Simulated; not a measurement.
# Cost against accuracy in the optics of Nb2CS2 (model structure)

Settings are changed, step by step, from a base run on Nb2CS2 (model structure). The cell was made here by substitution or stacking, whether or not such a phase is known.

Calculated with an electronic-structure code; DFT, PBE, plane-wave PAW, default files, scalar-relativistic, independent-particle optical response without local fields.

## Step 1: Set-up

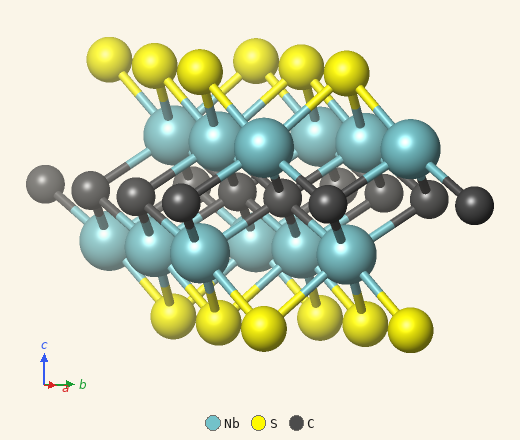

The starting structure, seen from the side, with the c axis up (niobium teal, sulfur yellow, carbon dark grey). 3×2×1 cells are drawn. Some periodic images of atoms are drawn too.

The cell holds 5 atoms: 2 Nb, 2 S and 1 C. Cell: a = 3.231 Å, b = 3.231 Å, c = 34.751 Å, α = 90.0°, β = 90.0°, γ = 60.0°. All Ta replaced by Nb in a single layer of Ta2CS2. Vacuum lies along c. The height across the vacuum is the one that the program set for its solve, not the one typed.

## Step 2: Relaxation

The structure was built or cut out here, so it is relaxed before any spectrum is computed.

This step: DFT, PBE, plane-wave PAW, default files, scalar-relativistic, relaxation.

The input, input.yaml:

```yaml
crystal:
  lattice:
    - [3.23111965, 0.0, 0.0]
    - [1.61555983, 2.79823171, 0.0]
    - [0.0, 0.0, 21.57181981]
  atoms:
    - { symbol: Nb, position: [0.66666667, 0.66666667, 0.55391891] }
    - { symbol: Nb, position: [0.33333333, 0.33333333, 0.44608109] }
    - { symbol: S, position: [0.66666667, 0.66666667, 0.37308227] }
    - { symbol: S, position: [0.33333333, 0.33333333, 0.62691773] }
    - { symbol: C, position: [0.0, 0.0, 0.5] }
  periodic: [true, true, false]
kpoints:
  mp_grid: { grid: [9, 9, 1] }
scf:
  occupations: { method: fermi_dirac, width: 0.05 }
hamiltonian:
  xc: pbe
  pseudopotentials: { kind: paw }
output:
  forces: true
  stress: true
relax:
  f_tol: 0.02
  max_steps: 50
  cell: {}
```

On the command line:

```bash
$ dft run input.yaml --threads 4 --pin off --max-ram 8192MiB --backend cpu --events-out ev --progress --plain --runs-dir out
```

Numbers of over 12 decimals in the logs are rounded to 6 here.

Output:

```text
[...]
cell:  # Å, volume = 324.1168 Å³
    - [3.281704, -2.9319444165520063e-9, 0]
    - [1.640852, 2.842039, 0]
    - [0, 0, 34.751386]
  atoms:
    - { symbol: Nb, position: [0.666667, 0.666667, 0.344622] }
    - { symbol: Nb, position: [0.333333, 0.333333, 0.276125] }
    - { symbol: S, position: [0.666667, 0.666667, 0.228911] }
    - { symbol: S, position: [0.333333, 0.333333, 0.391836] }
    - { symbol: C, position: [0, 0, 0.310374] }
[key lines of the parts left out:]
SCF converged after 6 iterations
Free energy (F): -11164.170206 eV
Fermi energy:    -5.696939 eV
P = ½ c Tr σ = 0.0133 N/m
```

It took 7.9 s on 4 threads of Intel Xeon Platinum 8559C (Emerald Rapids), shared host; peak memory 0.74 GiB; 27 s of CPU time.

With the open boundary the program solves in a cell lengthened to 34.8 Å along the normal; volumes below are of that cell.

Relaxation path:

```csv
step,energy less that of the first step (eV),largest force component (eV/Å),volume (Å³)
1,0.0000,1.3586,314.20
2,-0.1129,0.6996,320.51
3,-0.1951,0.1142,327.49
4,-0.2000,0.0077,324.52
5,-0.2001,0.0069,324.12
6*,-0.2015,0.0070,324.12
```

Relaxation steps marked * repeat the geometry before them on a plane-wave basis chosen anew for their cell, so energy and pressure can jump there.

The run keeps the 12 symmetry operations that it works with, so distortions that break them were not tested.

```csv
cell as run,before,after,change
a (Å),3.231,3.282,+1.6 %
b (Å),3.231,3.282,+1.6 %
```

The atoms that moved most (Å, along periodic axes as changes of fractional coordinates times the final cell, across vacuum about the mean position):

```csv
atom,dx,dy,dz,length
S4,0.000,0.000,0.093,0.093
S3,0.000,0.000,-0.093,0.093
Nb1,0.000,0.000,0.027,0.027
Nb2,0.000,0.000,-0.027,0.027
```

The relaxation ends with a largest force component of 0.0070 eV/Å.

## Step 3: Spectrum

The spectrum is a sum over vertical transitions between filled and empty bands at the fixed density, so many empty bands are needed.

This step: DFT, PBE, plane-wave PAW, default files, scalar-relativistic, independent-particle optical response without local fields.

The input, input.yaml:

```yaml
crystal:
  lattice:
    - [3.2817038494, -2.9e-09, 0.0]
    - [1.6408519272, 2.8420388998, 0.0]
    - [0.0, 0.0, 20.66]
  atoms:
    - { symbol: Nb, position: [0.6666666667, 0.6666666667, 0.55760784] }
    - { symbol: Nb, position: [0.3333333333, 0.3333333333, 0.44239216] }
    - { symbol: S, position: [0.6666666667, 0.6666666667, 0.3629756697] }
    - { symbol: S, position: [0.3333333333, 0.3333333333, 0.6370243303] }
    - { symbol: C, position: [0.0, 0.0, 0.5] }
kpoints:
  mp_grid: { grid: [12, 12, 1] }
scf:
  occupations: { method: fermi_dirac, width: 0.05 }
hamiltonian:
  xc: pbe
  pseudopotentials: { kind: paw }
output:
  optics:
    e_range: [0, 10]
    de: 0.05
    sigma: 0.1
    drude_damping: 0.03
    nscf_kmesh: { grid: [18, 18, 1] }
    bands: { spectra_wanted_up_to: 10 }
```

Output:

```text
[...]
Crystal: 5 atoms, lattice volume = 192.690 Å³
Basis set: ecut = 420 eV, 3837 PW (Γ)
Bands: 26, of which v1, the nominal top of the filled ones, is band 21 counted from 1 (20 counted from 0)
[...]
k-points: 19 of 144
[...]
SCF 1 converged in 9 iterations: F = -11164.178728 eV  dr2 = 5.89e-13
[...]
SCF converged after 9 iterations
Free energy (F): -11164.178728 eV
[...]
Fermi energy:    1.836190 eV
[...]
(head of the table of spectra)
# intraband_term = drude
# n_periodic_directions = 2
# eps1_interband_at_0(xx yy zz xy xz yz) = 51.775647 51.775647 6.884660 0.000000 0.000000 0.000000
# eps1_interband_at_0_completed(xx yy zz) = 51.816705 51.816705 6.926240
# k_sum = mesh_cells
# eps2_relative_error = 0.0012
# drude_weight_relative_error = 0.0013
# eps1_interband_at_0_relative_error = 0.0060
# f_sum_interband_n_eff(xx yy zz) = 30.619065 30.619065 31.667571
# f_sum_interband_n_eff_momentum_only(xx yy zz) = 32.360436 32.360436 33.476317
# fermi_ev = 1.801534
# fermi_mp_grid = 18 18 1
# fermi_mp_shift = 0 0 0
# occupation_method = fermi_dirac
# smearing_width_ev = 5e-2
# drude_damping_ev = 3e-2
# drude_plasma_energy_squared_ev2(xx yy zz xy xz yz) = 8.223388 8.223388 0.000000 0.000000 0.000000 0.000000
# drude_plasma_energy_ev(xx yy zz) = 2.867645 2.867645 0.000000
# f_sum_intraband_n_eff(xx yy zz) = 1.149201 1.149201 0.000000
# f_sum_n_eff(xx yy zz) = 31.768265 31.768265 31.667571 of n_electrons = 42.000000
```

Elapsed: 19 s, on 4 threads; peak memory 1.6 GiB; 72 s of CPU time.

This step gave:

- strongest absorbance peak: 3.822 eV
- peak absorbance: 23.94 %
- bands summed: 53
- spectra valid up to: 13.77 eV
- program's estimate of the k-sum error in Im epsilon: 0.12 %
- electrons in the f-sum: 31.77

The absorbance of the free sheet, E ∥ x or y has structure finer than the step of the table below, so its rows give means over 0.5 eV, whole bins alone (the curve runs from 0.3 to 10 eV). Peaks (eV: height): 0.65: 12.5, 3.80: 23.8, 4.50: 23.2, 5.80: 19.6, 6.85: 20.6, 7.40: 18.8, 9.25: 17.7.

The absorbance of the free sheet, E ∥ x or y by photon energy; means over each step:

```
photon energy (eV)  absorbance of the free sheet, E ∥ x or y (%)
               1.0                                          5.93
               1.5                                          3.20
               2.0                                          5.35
               2.5                                          8.94
               3.0                                          9.75
               3.5                                          13.9
               4.0                                          21.8
               4.5                                          22.1
               5.0                                          19.0
               5.5                                          17.1
               6.0                                          15.1
               6.5                                          15.6
               7.0                                          18.2
               7.5                                          17.7
               8.0                                          13.2
               8.5                                          14.0
               9.0                                          16.2
               9.5                                          16.2
```

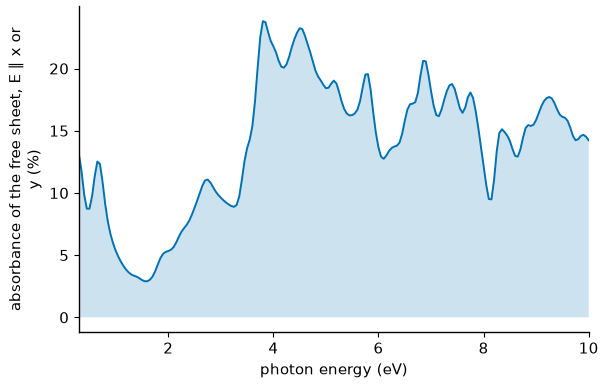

Absorbance of the free sheet, E ∥ x or y, plotted against photon energy.

## Step 4: Line width, 0.03 eV

The broadening is typed; it stands in for lifetimes and for the finite mesh, and it sets peak heights.

input.yaml: that of step 3 with these lines changed.

```diff
@@ -22,3 +22,3 @@
     de: 0.05
-    sigma: 0.1
+    sigma: 0.03
     drude_damping: 0.03
```

Output:

```text
[...]
Crystal: 5 atoms, lattice volume = 192.690 Å³
Basis set: ecut = 420 eV, 3837 PW (Γ)
Bands: 26, of which v1, the nominal top of the filled ones, is band 21 counted from 1 (20 counted from 0)
[...]
k-points: 19 of 144
[...]
SCF 1 converged in 9 iterations: F = -11164.178728 eV  dr2 = 5.89e-13
[...]
SCF converged after 9 iterations
Free energy (F): -11164.178728 eV
[...]
Fermi energy:    1.836190 eV
[...]
(head of the table of spectra)
# intraband_term = drude
# n_periodic_directions = 2
[...]
# eps1_interband_at_0_completed(xx yy zz) = 59.915786 59.915786 6.922984
# k_sum = mesh_cells
# eps2_relative_error = 0.0033
# drude_weight_relative_error = 0.0013
# eps1_interband_at_0_relative_error = 0.0125
# f_sum_interband_n_eff(xx yy zz) = 30.496891 30.496891 31.532474
# f_sum_interband_n_eff_momentum_only(xx yy zz) = 32.211855 32.211855 33.321567
# fermi_ev = 1.801534
# fermi_mp_grid = 18 18 1
# fermi_mp_shift = 0 0 0
# occupation_method = fermi_dirac
# smearing_width_ev = 5e-2
# drude_damping_ev = 3e-2
[...]
# drude_plasma_energy_ev(xx yy zz) = 2.867694 2.867694 0.000000
# f_sum_intraband_n_eff(xx yy zz) = 1.149240 1.149240 0.000000
# f_sum_n_eff(xx yy zz) = 31.646131 31.646131 31.532474 of n_electrons = 42.000000
```

Wall time 21 s (4 threads); peak memory 1.5 GiB; 80 s of CPU time.

Numbers from this step:

```
strongest absorbance peak                           : 3.800 eV
peak absorbance                                     : 25.41 %
bands summed                                        : 52
spectra valid up to                                 : 13.82 eV
program's estimate of the k-sum error in Im epsilon : 0.33 %
electrons in the f-sum                              : 31.65
```

The absorbance of the free sheet has structure finer than the step of the table below, so its rows give means over 0.5 eV, whole bins alone (the curve runs from 0.3 to 10 eV). Peaks (eV: height): base run 0.65: 12.5, 3.80: 23.8, 4.50: 23.2, 5.80: 19.6, 6.85: 20.6, 7.40: 18.8, 9.25: 17.7; line width, 0.03 eV 3.80: 25.4, 4.55: 24.2, 5.80: 22.1, 6.85: 23.9, 7.45: 19.6, 7.75: 19.2, 9.20: 18.0.

The runs together. The absorbance of the free sheet by photon energy; means over each step:

```
photon energy (eV)  base run (%)  line width, 0.03 eV (%)
               1.0          5.93                     5.63
               1.5          3.20                     3.12
               2.0          5.35                     5.38
               2.5          8.94                     8.99
               3.0          9.75                     9.73
               3.5          13.9                     13.6
               4.0          21.8                     21.9
               4.5          22.1                     22.2
               5.0          19.0                     18.9
               5.5          17.1                     16.8
               6.0          15.1                     15.2
               6.5          15.6                     15.5
               7.0          18.2                     18.2
               7.5          17.7                     17.8
               8.0          13.2                     12.8
               8.5          14.0                     14.2
               9.0          16.2                     16.3
               9.5          16.2                     16.1
```

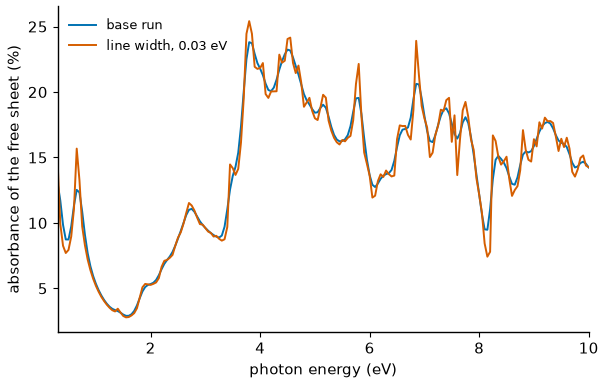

Absorbance of the free sheet against photon energy.

The strongest peak goes from 3.82 to 3.80 eV, at about the same cost.

## Step 5: Coarser mesh, 9×9×1

A change of the response mesh tests the sum over the zone.

input.yaml: that of step 4 with these lines changed.

```diff
@@ -22,5 +22,5 @@
     de: 0.05
-    sigma: 0.03
+    sigma: 0.1
     drude_damping: 0.03
-    nscf_kmesh: { grid: [18, 18, 1] }
+    nscf_kmesh: { grid: [9, 9, 1] }
     bands: { spectra_wanted_up_to: 10 }
```

Output:

```text
[...]
Crystal: 5 atoms, lattice volume = 192.690 Å³
Basis set: ecut = 420 eV, 3837 PW (Γ)
Bands: 26, of which v1, the nominal top of the filled ones, is band 21 counted from 1 (20 counted from 0)
[...]
k-points: 19 of 144
[...]
SCF 1 converged in 9 iterations: F = -11164.178728 eV  dr2 = 5.89e-13
[...]
SCF converged after 9 iterations
Free energy (F): -11164.178728 eV
[...]
Fermi energy:    1.836190 eV
[...]
(head of the table of spectra)
# intraband_term = drude
# n_periodic_directions = 2
[...]
# eps1_interband_at_0_completed(xx yy zz) = 51.775667 51.775667 6.925565
# k_sum = mesh_cells
# eps2_relative_error = 0.0076
# drude_weight_relative_error = 0.0092
# eps1_interband_at_0_relative_error = 0.0112
# f_sum_interband_n_eff(xx yy zz) = 30.618665 30.618665 31.666855
# f_sum_interband_n_eff_momentum_only(xx yy zz) = 32.358617 32.358617 33.478795
# fermi_ev = 1.801601
# fermi_mp_grid = 9 9 1
# fermi_mp_shift = 0 0 0
# occupation_method = fermi_dirac
# smearing_width_ev = 5e-2
# drude_damping_ev = 3e-2
[...]
# drude_plasma_energy_ev(xx yy zz) = 2.868168 2.868168 0.000000
# f_sum_intraband_n_eff(xx yy zz) = 1.149620 1.149620 0.000000
# f_sum_n_eff(xx yy zz) = 31.768285 31.768285 31.666855 of n_electrons = 42.000000
```

The job ended after 12 s (4 threads; peak memory 1.2 GiB).

Read-outs, printed or worked out from the files:

- strongest absorbance peak: 3.822 eV
- peak absorbance: 23.93 %
- bands summed: 53
- spectra valid up to: 13.77 eV
- program's estimate of the k-sum error in Im epsilon: 0.76 %
- electrons in the f-sum: 31.77

The absorbance of the free sheet has structure finer than the step of the table below, so its rows give means over 0.5 eV, whole bins alone (the curve runs from 0.3 to 10 eV). Peaks (eV: height): base run 0.65: 12.5, 3.80: 23.8, 4.50: 23.2, 5.80: 19.6, 6.85: 20.6, 7.40: 18.8, 9.25: 17.7; coarser mesh, 9×9×1 0.65: 12.5, 3.80: 23.8, 4.50: 23.2, 5.80: 19.6, 6.85: 20.6, 7.40: 18.8, 9.25: 17.7.

The runs together. Table of absorbance of the free sheet by photon energy; means over each step:

```
photon energy (eV)  base run (%)  coarser mesh, 9×9×1 (%)
               1.0          5.93                     5.91
               1.5          3.20                     3.20
               2.0          5.35                     5.36
               2.5          8.94                     8.93
               3.0          9.75                     9.76
               3.5          13.9                     13.9
               4.0          21.8                     21.8
               4.5          22.1                     22.1
               5.0          19.0                     19.0
               5.5          17.1                     17.1
               6.0          15.1                     15.2
               6.5          15.6                     15.6
               7.0          18.2                     18.2
               7.5          17.7                     17.7
               8.0          13.2                     13.2
               8.5          14.0                     14.0
               9.0          16.2                     16.2
               9.5          16.2                     16.2
```

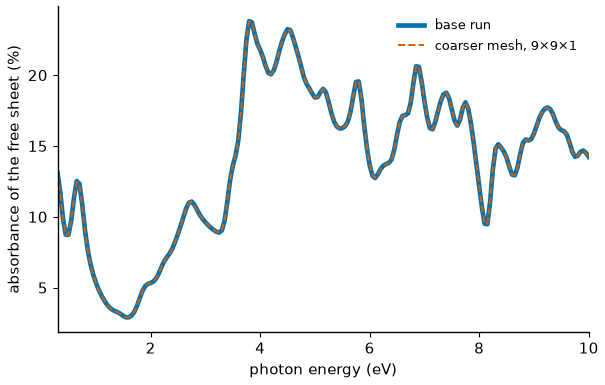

Absorbance of the free sheet against photon energy.

The strongest peak stays at 3.82 eV, in 64 % of the base run's time.

## Step 6: One more variant

In this try the input is made faulty on purpose, to show what that does.

input.yaml: that of step 5 with these lines changed.

```diff
@@ -15,2 +15,3 @@
   occupations: { method: fermi_dirac, width: 0.05 }
+  max_iter: 60
 hamiltonian:
@@ -24,3 +25,4 @@
     drude_damping: 0.03
-    nscf_kmesh: { grid: [9, 9, 1] }
+    nscf_kmesh: { grid: [18, 18, 1] }
     bands: { spectra_wanted_up_to: 10 }
+    nbands: 0.1
```

Output:

```text
Error: YAML parse error: error: line 28 column 5: unknown field `nbands`, expected one of e_range, de, sigma, scheme, scissors, drude_damping, nscf_kmesh, kdotp_interpolation, bands, direct_gap_floor, off_mesh_gap_check, smearing_carriers
  --> <input>:28:5
   |
26 |     nscf_kmesh: { grid: [18, 18, 1] }
27 |     bands: { spectra_wanted_up_to: 10 }
28 |     nbands: 0.1
   |     ^ unknown field `nbands`, expected one of e_range, de, sigma, scheme, scissors, drude_damping, nscf_kmesh, kdotp_interpolation, bands, direct_gap_floor, off_mesh_gap_check, smearing_carriers
```

It took 0.03 s on 4 threads; peak memory 0.03 GiB.

The run ended with an error.

The program's message: “Error: YAML parse error: error: line 28 column 5: unknown field `nbands`, expected one of e_range, de, sigma, scheme, scissors, drude_damping, nscf_kmesh, kdotp_interpolation, bands, direct_gap_floor, …”

The change that led to it: output.optics.nbands = 0.1.

The cure is to go back to the base run's input.

[end of part 1 of 2]

[Logs are printed without paths, hosts, clocks, repeated set-up lines and the standing remarks that a program may print on its own settings, such as how far it seeks lower states.]

[Hosts, paths, dates, database ids (printed as entryN), source tags and the programs' standing remarks are cut or masked in the printed files.]
